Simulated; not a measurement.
Run report: Mo$_{10}$Cl, single-point calculation (part 1 of 2)

Mo$_{10}$Cl (slab, 22 atoms in the cell), computed with DFT PBE+D3(BJ), scalar-relativistic, plane waves, PAW, no spin polarisation.

The structure derives from an entry of the Crystallography Open Database. It belongs to a series of runs on one base structure; here: the whole at its places in the relaxed adsorbed structure. Figures and captions count atoms from 1; the log counts them from 0 in places.

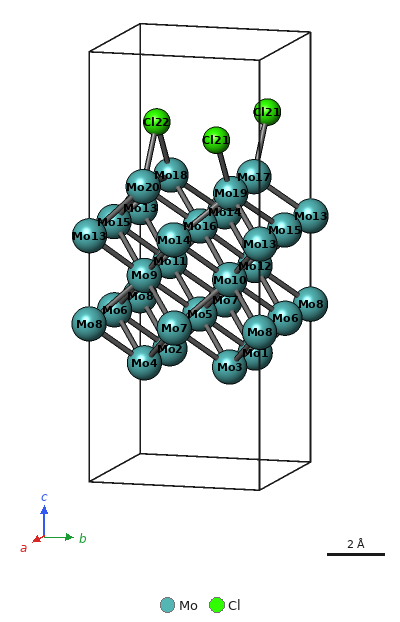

*The input geometry (ball-and-stick view of the cell of the calculation, with the vacuum cut short, seen slightly off an axis; atoms are numbered from 1 in the order of the input). An atom can appear more than once, as a periodic image.*

Input file:
```yaml
crystal:
  lattice:
    - [6.2604336858, 0.0, 0.0]
    - [0.0, 6.2604336858, 0.0]
    - [0.0, 0.0, 25.5529336858]
  atoms:
    - { symbol: Mo, position: [0.25, 0.75, 0.3130755982] }
    - { symbol: Mo, position: [0.25, 0.25, 0.3130755982] }
    - { symbol: Mo, position: [0.75, 0.75, 0.3130755982] }
    - { symbol: Mo, position: [0.75, 0.25, 0.3130755982] }
    - { symbol: Mo, position: [0.5, 0.5, 0.3743252551] }
    - { symbol: Mo, position: [0.5, 0.0, 0.3743252551] }
    - { symbol: Mo, position: [0.0, 0.5, 0.3743252551] }
    - { symbol: Mo, position: [0.0, 0.0, 0.3743252551] }
    - { symbol: Mo, position: [0.7502379481, 0.2492724584, 0.4351073934] }
    - { symbol: Mo, position: [0.7498072477, 0.75041559, 0.4351124294] }
    - { symbol: Mo, position: [0.2497964056, 0.25036657, 0.4351213439] }
    - { symbol: Mo, position: [0.2502449405, 0.7493074957, 0.4351035197] }
    - { symbol: Mo, position: [0.0012952557, 0.0028570285, 0.4974670988] }
    - { symbol: Mo, position: [-0.0012253824, 0.4965418223, 0.4973945888] }
    - { symbol: Mo, position: [0.4987627463, -0.0034600635, 0.4974055714] }
    - { symbol: Mo, position: [0.5012648141, 0.5028602167, 0.4974525418] }
    - { symbol: Mo, position: [0.2082954502, 0.7303887677, 0.557321794] }
    - { symbol: Mo, position: [0.2916547648, 0.2685300788, 0.5573577491] }
    - { symbol: Mo, position: [0.791592718, 0.7683982847, 0.5573445138] }
    - { symbol: Mo, position: [0.7083275136, 0.2304171712, 0.5573189482] }
    - { symbol: Cl, position: [0.9992744473, 0.7467956978, 0.6394464587] }
    - { symbol: Cl, position: [0.4996267169, 0.2477223999, 0.6394544676] }
basis:
  ecutwfc: 420
kpoints:
  mp_grid: { grid: [3, 3, 1] }
hamiltonian:
  xc: pbe
  dispersion: d3bj
scf:
  occupations: { method: gaussian, width: 0.1 }
output:
  forces: true
  eigenvalues: true
  write_density: true
  volumetric_format: npy
efield:
  axis: 3
  dipole_correction: true
  ramp_width: 0.04
```

Command:
```bash
dft run input.yaml --threads 4 --pin off --max-ram 10240MiB --backend cpu --events-out ev --progress --plain --runs-dir out
```

Log:
```
Engine: dft, x86_64-unknown-linux-gnu
Pseudopotentials: kind: paw
Pseudopotential: Mo, paw, valence charge 14, recommended cutoff 420 eV (normal), Mo.paw
Pseudopotential: Cl, paw, valence charge 7, recommended cutoff 420 eV (normal), Cl.paw
Functional definition: PBE
  parameter kappa = 0.804
  parameter beta = 0.06672455060314922
  exchange = pbe_x(kappa = kappa, mu = beta*pi^2/3)
  correlation = pbe_c(beta = beta)
Crystal: 22 atoms, lattice volume = 1001.497 Å³
Basis set: ecut = 420 eV, 19625 PW (Γ), exchange–correlation on 90×90×360 points (8 copies of the dense FFT grid, shifted against one another)
Bands: 177, of which v1, the nominal top of the filled ones, is band 147 counted from 1 (146 counted from 0)
Symmetry: 1 space group operations
Space group: P1 (ITA 1), of the structure as read, at distance tolerance 1.0e-4 Å
k-points: 5 of 9 (time reversal used)
Non-local potential: Mo, projectors of the file, l = 0: 3, l = 1: 2, l = 2: 2, l = 3: 1
Non-local potential: Cl, projectors of the file, l = 0: 2, l = 1: 2, l = 2: 2
PAW form: soft (Blöchl's): semilocal exchange-correlation on the pseudo side does not see the compensation charge
PAW one-centre angular grid: Mo, 590 points (default); XC on 64 Gauss nodes
PAW one-centre angular grid: Cl, 110 points (default); XC on 64 Gauss nodes
Initial density: superposition of atomic densities (neutral atoms: chi_scale 0, normalization atom), corrected by the library's trained network
Initial wavefunctions: pseudopotential atomic-orbital guess
Functional: x = pbe(κ = 0.804, μ = 0.2195149727645171), c = pbe(β = 0.06672455060314922)
SCF iter   1: F=—  HF=-101279.758841 eV  |F-HF|=—  |Δ(HF+E_count)|=         —  Δρ=7.99e-3  dr2=3.54e0  ethr=1.77e-3  p=-0.099 e·Å  D=-1.79e-2 V/Å  ΔV_dip=0.46 eV  dr2_dipole=1.07e-1  V_vac-E_F(+/−)=4.42/3.96 eV  ⟨swp⟩=9.4  Hψ=4442  notcnv=0
efield: sawtooth ramp at fractional position 0.9563 (placed from the atoms, in the widest stretch of the axis that holds none; the zero of the levels goes with the place), width 0.0400; the density the first Hamiltonian is built on has a dipole p = -0.099 e·Å; the dipole correction subtracts the counter field D = -1.79e-2 V/Å, which shifts the + side's vacuum level by +0.46 eV against the − side's; the planar-averaged density in the ramp window peaks in size at 1.0e-5 e/Å³
preconditioner: auto → LDOS  [metal: Δε(μ)=0.044 eV  Ē_g=4.390 eV  σ=0.100 eV  W_gap=0.25  n_scr=166 (ndim 8)  ℏωp=13.6 eV  f_vac=0.573  D(μ)=19.99/eV (n_scr^D=110)  β→1.0]
SCF iter   2: F=—  HF=-101279.609901 eV  |F-HF|=—  |Δ(HF+E_count)|=   1.49e-1  Δρ=3.94e-3  dr2=4.36e-1  ethr=1.20e-3  p=-0.206 e·Å  D=-3.71e-2 V/Å  ΔV_dip=0.95 eV  dr2_dipole=6.14e-2  V_vac-E_F(+/−)=4.93/3.99 eV  ⟨swp⟩=2.0  Hψ=1094  notcnv=0  defer=86
SCF iter   3: F=—  HF=-101279.588256 eV  |F-HF|=—  |Δ(HF+E_count)|=   2.16e-2  Δρ=1.92e-3  dr2=1.30e-1  ethr=1.48e-4  p=-0.171 e·Å  D=-3.09e-2 V/Å  ΔV_dip=0.79 eV  dr2_dipole=4.37e-4  V_vac-E_F(+/−)=4.80/4.01 eV  ⟨swp⟩=2.2  Hψ=1188  notcnv=0  defer=87
SCF iter   4: F=—  HF=-101279.579361 eV  |F-HF|=—  |Δ(HF+E_count)|=   8.90e-3  Δρ=4.44e-4  dr2=8.66e-3  ethr=4.42e-5  p=-0.174 e·Å  D=-3.15e-2 V/Å  ΔV_dip=0.80 eV  dr2_dipole=2.55e-3  V_vac-E_F(+/−)=4.82/4.01 eV  ⟨swp⟩=2.2  Hψ=1112  notcnv=0  defer=87
SCF iter   5: F=—  HF=-101279.578939 eV  |F-HF|=—  |Δ(HF+E_count)|=   4.22e-4  Δρ=1.23e-4  dr2=1.12e-3  ethr=2.95e-6  p=-0.173 e·Å  D=-3.13e-2 V/Å  ΔV_dip=0.80 eV  dr2_dipole=4.49e-4  V_vac-E_F(+/−)=4.82/4.02 eV  ⟨swp⟩=2.0  Hψ=1132  notcnv=0  defer=87
SCF iter   6: F=—  HF=-101279.578978 eV  |F-HF|=—  |Δ(HF+E_count)|=   3.89e-5  Δρ=6.20e-5  dr2=1.45e-4  ethr=3.81e-7  p=-0.171 e·Å  D=-3.10e-2 V/Å  ΔV_dip=0.79 eV  dr2_dipole=2.44e-5  V_vac-E_F(+/−)=4.82/4.03 eV  ⟨swp⟩=2.0  Hψ=1134  notcnv=0  defer=87
SCF iter   7: F=—  HF=-101279.578985 eV  |F-HF|=—  |Δ(HF+E_count)|=   6.97e-6  Δρ=2.53e-5  dr2=1.16e-5  ethr=4.93e-8  p=-0.171 e·Å  D=-3.09e-2 V/Å  ΔV_dip=0.79 eV  dr2_dipole=1.16e-6  V_vac-E_F(+/−)=4.82/4.03 eV  ⟨swp⟩=2.0  Hψ=1133  notcnv=0  defer=87
SCF iter   8: F=—  HF=-101279.578416 eV  |F-HF|=—  |Δ(HF+E_count)|=   5.69e-4  Δρ=1.15e-5  dr2=3.71e-6  ethr=3.93e-9  p=-0.171 e·Å  D=-3.08e-2 V/Å  ΔV_dip=0.79 eV  dr2_dipole=2.38e-7  V_vac-E_F(+/−)=4.82/4.03 eV  ⟨swp⟩=3.0  Hψ=1359  notcnv=0  defer=55
SCF iter   9: F=—  HF=-101279.578417 eV  |F-HF|=—  |Δ(HF+E_count)|=   6.28e-7  Δρ=3.05e-6  dr2=2.61e-7  ethr=1.26e-9  p=-0.170 e·Å  D=-3.08e-2 V/Å  ΔV_dip=0.79 eV  dr2_dipole=3.72e-9  V_vac-E_F(+/−)=4.82/4.03 eV  ⟨swp⟩=2.0  Hψ=1123  notcnv=0  defer=55
SCF iter  10: F=-101279.578417 eV  HF=-101279.578417 eV  |F-HF|=3.63e-8  |Δ(HF+E_count)|=   2.49e-7  Δρ=1.18e-6  dr2=3.49e-8  ethr=3.40e-11  p=-0.170 e·Å  D=-3.07e-2 V/Å  ΔV_dip=0.79 eV  dr2_dipole=3.44e-11  V_vac-E_F(+/−)=4.82/4.03 eV  ⟨swp⟩=16.0  Hψ=4310  notcnv=0
SCF 1 converged in 10 iterations: F = -101279.578417 eV  dr2 = 3.49e-8
  greatest PAW one-centre occupation: 0.998 electrons in one spin orbital (limit 2), on the Mo atom at site 2 (counted from 0), in its partial waves of l = 0
```

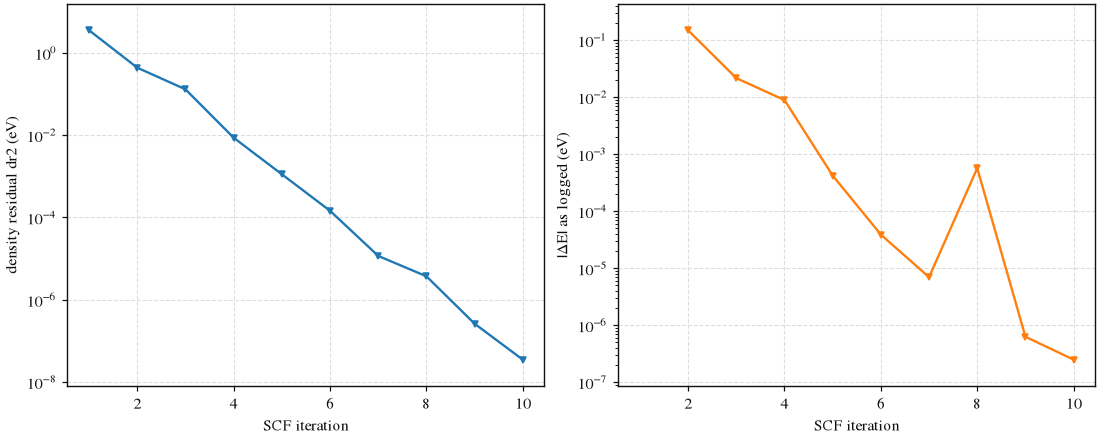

*Convergence of the self-consistent field: density residual dr2 and size of the energy change against the SCF iteration.*

The residual falls at every step.

```
SCF converged after 10 iterations
Free energy (F): -101279.578417 eV
Harris-Foulkes:  -101279.578417 eV  (|F-HF|=3.63e-8)
Internal energy: -101279.484674 eV  (E = F + TS)
E sigma→0 (E₀):  -101279.531546 eV
Entropy (-TS):   -0.093743 eV (-4.261 meV/atom)
Fermi energy:    4.040201 eV
Dipole field:    D = -0.030751 V/Å  (p = -0.170195 e·Å, saw-weighted, corrected)
Work function:   Φ+ = 4.8160 eV   Φ− = 4.0303 eV
Levels:          The Fermi level and band energies are counted from a zero that moves with the ramp; work functions are not
--- Per-component energies (eV) ---
  E_band       = -5881.961546
  E_kinetic    = 9126.106351
  E_local      = -397632.166610  (includes V_loc(G=0)·N_el)
  E_nonlocal   = 2927.861094
  E_hartree    = 193691.833120
  E_xc         = -3867.837033
  E_vxc        = -4802.048884  (∫ρ·V_xc dr)
  E_paw        = -65347.767156  (= ΣΔE_a)
  E_vpaw       = -2878.211143  (= ΣTr[D̂ρ^β])
  E_aug_tail   = 0.001055  (compensation charges beyond the density's cutoff)
  E_efield     = 0.002617  (sawtooth field / dipole correction)
  E_vefield    = -7.178388  (∫n·V_field dr)
  E_ewald      = 159833.187177
  E_disp       = -10.705289  (pairwise vdW)
  E_smearing   = -0.093743  (= −TS)
  E_closure    = 0.000000  (closes the sum)
  Σ components = -101279.578417   (vs F -101279.578417, Δ=0.00e0)
--- Forces (eV/Å), atoms counted from 1 ---
  atom   1  Mo    -0.02635041    -0.04405352     1.05359158
  atom   2  Mo     0.02543089     0.04214368     1.05486856
  atom   3  Mo     0.02544698     0.04166669     1.05432819
  atom   4  Mo    -0.02629711    -0.04371358     1.05403484
  atom   5  Mo     0.00466554    -0.03879888    -1.05488782
  atom   6  Mo    -0.00233109     0.03158276    -1.05345380
  atom   7  Mo    -0.00216562     0.03132626    -1.05379424
  atom   8  Mo     0.00481527    -0.03753382    -1.05455970
  atom   9  Mo    -0.00004755     0.00776823     0.00811783
  atom  10  Mo    -0.00241494    -0.00851380     0.00686404
  atom  11  Mo    -0.00172218    -0.00526187     0.00429967
  atom  12  Mo    -0.00071885     0.00532070     0.00924947
  atom  13  Mo     0.00052273     0.00864731    -0.01301759
  atom  14  Mo    -0.00644292    -0.00824572    -0.01286734
  atom  15  Mo    -0.00507118    -0.00749201    -0.01245522
  atom  16  Mo     0.00340366     0.00964106    -0.01239650
  atom  17  Mo     0.03473087     0.01479442     0.00826273
  atom  18  Mo    -0.03516864    -0.01245710    -0.00017862
  atom  19  Mo    -0.03503119    -0.01072390    -0.00108248
  atom  20  Mo     0.03594932     0.01542210     0.00678104
  atom  21  Cl     0.00590032     0.00564195     0.00434068
  atom  22  Cl     0.00289632     0.00283964     0.00405602
  max |Σ_I F_I| component: 1.01e-4 eV/Å
--- Band table (eV; the first three rows and the last of 5) ---
  k-point 0: bands = ["-57.1991", "-57.0956", "-57.0500", "-57.0206", "-57.0200", "-56.9972", "-56.9659", "-56.9273", "-56.9228", "-56.9097", "-56.9095", "-56.8865", "-56.8500", "-56.8377", "-56.8313", "-56.7615", "-56.7506", "-56.7504", "-56.7287", "-56.6943", "-31.9521", "-31.9271", "-31.8633", "-31.8086", "-31.7701", "-31.7579", "-31.6396", "-31.5879", "-31.5477", "-31.5317", "-31.4920", "-31.4484", "-31.4273", "-31.4237", "-31.3578", "-31.3162", "-31.2661", "-31.2021", "-31.1927", "-31.1526",
      "-31.1414", "-31.1304", "-31.1114", "-31.0964", "-31.0445", "-31.0161", "-30.9930", "-30.9863", "-30.9834", "-30.9805", "-30.9781", "-30.9204", "-30.8904", "-30.8878", "-30.8799", "-30.8546", "-30.8425", "-30.8090", "-30.7726", "-30.7398", "-30.7139", "-30.7031", "-30.7021", "-30.6836", "-30.6598", "-30.6584", "-30.6581", "-30.6012", "-30.5763", "-30.5447", "-30.5433", "-30.5090", "-30.5054", "-30.5006", "-30.4993", "-30.4421", "-30.4388", "-30.4357", "-30.4336", "-30.4053",
      "-12.0915", "-12.0337", "-2.5667", "-1.5086", "-1.4213", "-1.1192", "-1.0576", "-0.9941", "-0.9375", "-0.9224", "-0.9190", "-0.8513", "-0.8018", "-0.7475", "-0.6265", "-0.4952", "-0.3114", "-0.0845", "-0.0294", "-0.0072", "0.1498", "0.2719", "0.5085", "0.6014", "0.6105", "0.6570", "0.7208", "0.7902", "0.9486", "0.9997", "1.0649", "1.0698", "1.1041", "1.1180", "1.1951", "1.2068", "1.2207", "1.6418", "1.6670", "1.6905",
      "1.7738", "1.8497", "1.8782", "1.9510", "2.0651", "2.2388", "2.2739", "2.3377", "2.6968", "2.7371", "2.7654", "2.9889", "3.0146", "3.1124", "3.1248", "3.2100", "3.2488", "3.4346", "3.4405", "3.4495", "3.6379", "3.6579", "3.7479", "3.9166", "3.9267", "3.9412", "4.0243", "4.0838", "4.1062", "4.2109", "4.3091", "4.4920", "4.6635", "4.9877", "5.0176", "5.0315", "5.0618", "5.2519", "5.2755", "5.3812",
      "5.4593", "5.4641", "5.5154", "5.5707", "5.5810", "5.6634", "5.8406", "6.0044", "6.0336", "6.0510", "6.0800", "6.1445", "6.1796", "6.2706", "6.3178", "6.4445", "6.4555"]
```

Timing: the PBE+D3(BJ) single point behind this (22 atoms in its input) took 9.1 s of wall time on 4 threads of AMD EPYC 9R45 (Zen 5), with a peak memory of 3.2 GiB. The host was shared, and the program was a development build.
